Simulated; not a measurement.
Single-point calculation of Zr₂Au

- system: Zr₂Au (I4/mmm, 3 atoms in the cell)
- method: DFT PBE, scalar-relativistic, plane waves, PAW, no spin polarisation

The structure derives from an entry of the Crystallography Open Database. It belongs to a series of runs on one base structure; here: structure reported for this formula (I4/mmm, No. 139). Figures and captions count atoms from 1; the log counts them from 0 in places.

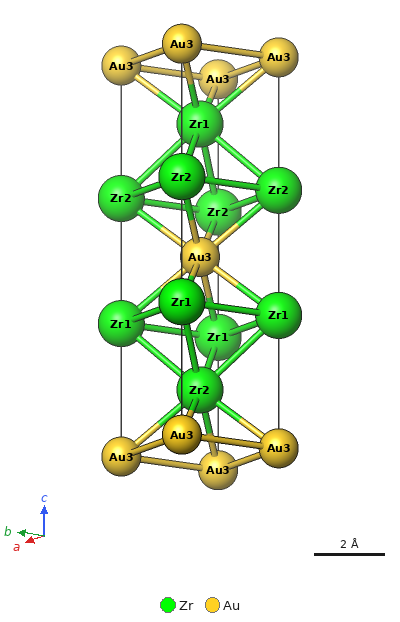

*The input geometry (ball-and-stick view of the cell 2 times as large as that of the calculation, set on its symmetry axes, seen at an oblique angle; atoms are numbered from 1 in the order of the input).*

Input file:
```yaml
crystal:
  lattice:
    - [-1.636, 1.636, 5.75]
    - [1.636, -1.636, 5.75]
    - [1.636, 1.636, -5.75]
  atoms:
    - { symbol: Zr, position: [0.34, 0.34, 0.0] }
    - { symbol: Zr, position: [0.66, 0.66, 0.0] }
    - { symbol: Au, position: [0.0, 0.0, 0.0] }
basis:
  ecutwfc: 420
kpoints:
  mp_grid: { grid: [8, 8, 8] }
hamiltonian:
  xc: pbe
scf:
  occupations: { method: gaussian, width: 0.1 }
  lower_state_search: "off"
output:
  forces: true
  stress: true
  eigenvalues: true
```

Run as:
```bash
dft run input.yaml --threads 1 --pin off --max-ram 2560MiB --backend cpu --events-out ev --progress --plain --runs-dir out
```

Log:
```
basis.fft_grid_basis auto: the FFT boxes are laid along the combinations [[1, 0, 1], [0, 1, 1], [0, 0, 1]] of the cell's own vectors, 3.272, 3.272 and 6.198 Å long. The dense box has 24×24×45 points. Along the cell's own vectors, as sized, it would have 45×45×45, 3.52 times as many. Of the 16 symmetry operations that the crystal satisfies within crystal.symmetry.tolerance (time reversal apart; of a slab, those that keep its plane) the dense box along the cell's own vectors carries 16, and the one as laid loses 12 of those. basis.fft_grid_basis: typed keeps the cell's own vectors: state it where this run's energies or levels are differenced outside the engine with another run's, or held beside a run that keeps those vectors.
Engine: dft, x86_64-unknown-linux-gnu
Pseudopotentials: kind: paw
Pseudopotential: Zr, paw, valence charge 12, recommended cutoff 420 eV (normal), Zr.paw
Pseudopotential: Au, paw, valence charge 19, recommended cutoff 420 eV (normal), Au.paw
Functional definition: PBE
  parameter kappa = 0.804
  parameter beta = 0.06672455060314922
  exchange = pbe_x(kappa = kappa, mu = beta*pi^2/3)
  correlation = pbe_c(beta = beta)
Crystal: 3 atoms, lattice volume = 61.559 Å³
Basis set: ecut = 420 eV, 1215 PW (Γ), FFT grids on a1+a3, a2+a3, a3, exchange–correlation on 48×48×90 points (8 copies of the dense FFT grid, shifted against one another)
Bands: 26, of which v1, the nominal top of the filled ones, is band 22 counted from 1 (21 counted from 0)
Symmetry: 16 space group operations
Space group: I4/mmm (ITA 139), of the structure as read, at distance tolerance 3.9e-5 Å
k-points: 59 of 512
Non-local potential: Zr, projectors of the file, l = 0: 3, l = 1: 2, l = 2: 2, l = 3: 2
Non-local potential: Au, projectors of the file, l = 0: 3, l = 1: 2, l = 2: 2, l = 3: 1
PAW form: soft (Blöchl's): semilocal exchange-correlation on the pseudo side does not see the compensation charge
PAW one-centre angular grid: Zr, 590 points (default); XC on 64 Gauss nodes
PAW one-centre angular grid: Au, 590 points (default); XC on 64 Gauss nodes
Initial density: superposition of atomic densities (neutral atoms: chi_scale 0, normalization atom), corrected by the library's trained network
Initial wavefunctions: pseudopotential atomic-orbital guess
Functional: x = pbe(κ = 0.804, μ = 0.2195149727645171), c = pbe(β = 0.06672455060314922)
SCF iter   1: F=—  HF=-21518.259716 eV  |F-HF|=—  |Δ(HF+E_count)|=         —  Δρ=4.76e-3  dr2=1.24e-2  ethr=1.77e-3  ⟨swp⟩=3.8  Hψ=5235  notcnv=0
preconditioner: auto → Kerker (q_TF=auto, 2.570 Å⁻¹)  [metal: Δε(μ)=0.049 eV  Ē_g=5.180 eV  σ=0.100 eV  W_gap=0.26  n_scr=20 (ndim 8)  ℏωp=20.6 eV  f_vac=0.000  D(μ)=1.35/eV (n_scr^D=2)]
SCF iter   2: F=—  HF=-21518.261201 eV  |F-HF|=—  |Δ(HF+E_count)|=   1.48e-3  Δρ=2.89e-3  dr2=5.04e-3  ethr=2.88e-5  ⟨swp⟩=1.6  Hψ=2058  notcnv=0
SCF iter   3: F=—  HF=-21518.261408 eV  |F-HF|=—  |Δ(HF+E_count)|=   2.07e-4  Δρ=3.59e-4  dr2=9.01e-5  ethr=1.17e-5  ⟨swp⟩=2.1  Hψ=1805  notcnv=0
SCF iter   4: F=—  HF=-21518.261402 eV  |F-HF|=—  |Δ(HF+E_count)|=   5.48e-6  Δρ=1.18e-4  dr2=6.09e-6  ethr=2.10e-7  ⟨swp⟩=2.1  Hψ=1884  notcnv=0
SCF iter   5: F=—  HF=-21518.261403 eV  |F-HF|=—  |Δ(HF+E_count)|=   8.91e-7  Δρ=2.82e-5  dr2=4.36e-7  ethr=1.42e-8  ⟨swp⟩=2.2  Hψ=2123  notcnv=0
SCF iter   6: F=-21518.261403 eV  HF=-21518.261403 eV  |F-HF|=1.79e-8  |Δ(HF+E_count)|=   1.81e-8  Δρ=6.83e-6  dr2=3.33e-8  ethr=2.33e-10  ⟨swp⟩=5.4  Hψ=5945  notcnv=0
SCF 1 converged in 6 iterations: F = -21518.261403 eV  dr2 = 3.33e-8
  greatest PAW one-centre occupation: 1.000 electrons in one spin orbital (limit 2), on the Au atom at site 2 (counted from 0), in its partial waves of l = 0
SCF converged after 6 iterations
Free energy (F): -21518.261403 eV
Harris-Foulkes:  -21518.261403 eV  (|F-HF|=1.79e-8)
Internal energy: -21518.254456 eV  (E = F + TS)
E sigma→0 (E₀):  -21518.257930 eV
Entropy (-TS):   -0.006947 eV (-2.316 meV/atom)
Fermi energy:    16.619580 eV
--- Per-component energies (eV) ---
  E_band       = -435.487949
  E_kinetic    = 1271.871883
  E_local      = -3458.853430  (includes V_loc(G=0)·N_el)
  E_nonlocal   = 230.576341
  E_hartree    = 1350.609861
  E_xc         = -553.368608
  E_vxc        = -659.794182  (∫ρ·V_xc dr)
  E_paw        = -15613.130784  (= ΣΔE_a)
  E_vpaw       = -520.518962  (= ΣTr[D̂ρ^β])
  E_aug_tail   = 0.001455  (compensation charges beyond the density's cutoff)
  E_ewald      = -4745.961174
  E_smearing   = -0.006947  (= −TS)
  E_closure    = -0.000000  (closes the sum)
  Σ components = -21518.261403   (vs F -21518.261403, Δ=0.00e0)
--- Forces (eV/Å), atoms counted from 1 ---
  atom   1  Zr     0.00000000    -0.00000000    -0.04577706
  atom   2  Zr    -0.00000000    -0.00000000     0.04577706
  atom   3  Au    -0.00000000     0.00000000     0.00000000
  max |Σ_I F_I| component: 1.39e-17 eV/Å
--- Stress (GPa, compression-positive) ---
        5.073741       0.000000       0.000000
        0.000000       5.073741      -0.000000
       -0.000000      -0.000000       5.102692
  P = ⅓ Tr σ = 5.0834 GPa (50.834 kbar)
--- Band table (eV; the first three rows and the last of 59) ---
  k-point 0: bands = ["-89.7250", "-41.1407", "-41.1407", "-41.1041", "-32.3921", "-32.2540", "-10.6857", "-10.2837", "-10.2837", "-10.1013", "-10.0298", "-10.0298", "8.8406", "10.5626", "10.9399", "11.9194", "11.9194", "12.3059", "13.3635", "14.6392", "16.0573", "17.2468", "18.2914", "18.2914", "19.1049", "19.1644"]
  k-point 1: bands = ["-89.7248", "-41.1441", "-41.1439", "-41.1034", "-32.3714", "-32.2532", "-10.6617", "-10.3630", "-10.3518", "-10.1156", "-10.0756", "-10.0551", "9.4047", "10.7917", "11.1690", "11.7249", "11.7467", "12.0684", "14.0051", "15.0554", "15.6258", "17.3170", "17.5330", "18.1339", "18.1661", "18.8473"]
  k-point 2: bands = ["-89.7245", "-41.1521", "-41.1518", "-41.1018", "-32.3218", "-32.2511", "-10.6398", "-10.5131", "-10.4428", "-10.2717", "-10.1844", "-10.0525", "10.6911", "11.3605", "11.4179", "11.4520", "11.5325", "11.6288", "15.0364", "15.3550", "15.7088", "17.1389", "17.4969", "17.5833", "18.3447", "18.3896"]
  k-point 58: bands = ["-89.7250", "-41.1407", "-41.1407", "-41.1041", "-32.3861", "-32.2600", "-10.6006", "-10.2855", "-10.2855", "-10.1948", "-10.0278", "-10.0278", "9.4544", "10.5111", "10.9412", "11.9176", "11.9176", "11.9309", "12.3112", "15.1307", "15.9642", "16.6500", "17.4552", "17.4552", "19.5336", "19.6513"]
```

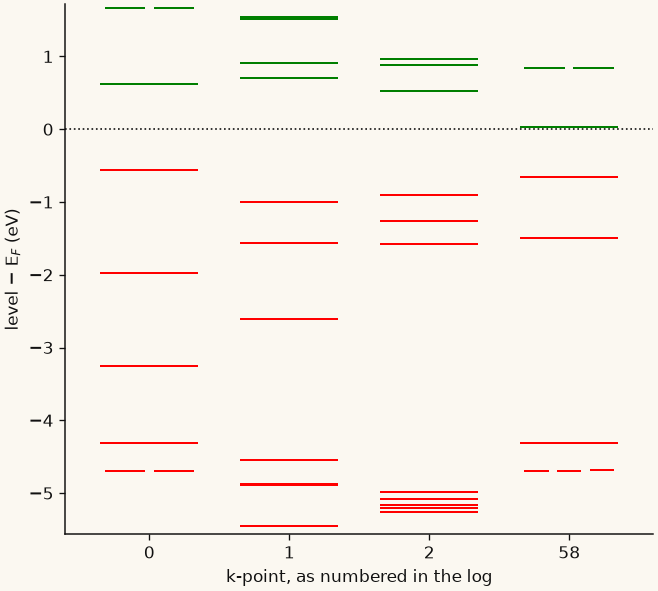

*Kohn–Sham levels near the Fermi level (dotted) at the few k-points that the log prints; levels within 0.02 eV of each other stand side by side.*

The system is metallic on the full mesh.

Key numbers:

- outcome: converged
- space group (tolerance 0.01 Å): I4/mmm (139)
- electrons treated: 43
- free energy: −21518.2614 eV
- Fermi energy: 16.620 eV
- gap on the k-point mesh: none (metallic)
- pressure: 5.08 GPa
- largest force (length of the vector): 0.046 eV/Å
- hardware: 1 thread of Intel Xeon (Sapphire Rapids), 32 GiB of memory available, shared host
- wall time: 2.6 s
- peak memory: 0.44 GiB

Remarks:

Spin–orbit coupling is left out, which matters for Au. The cell is under a pressure of 5.1 GPa at this level, so it is not at its equilibrium volume.
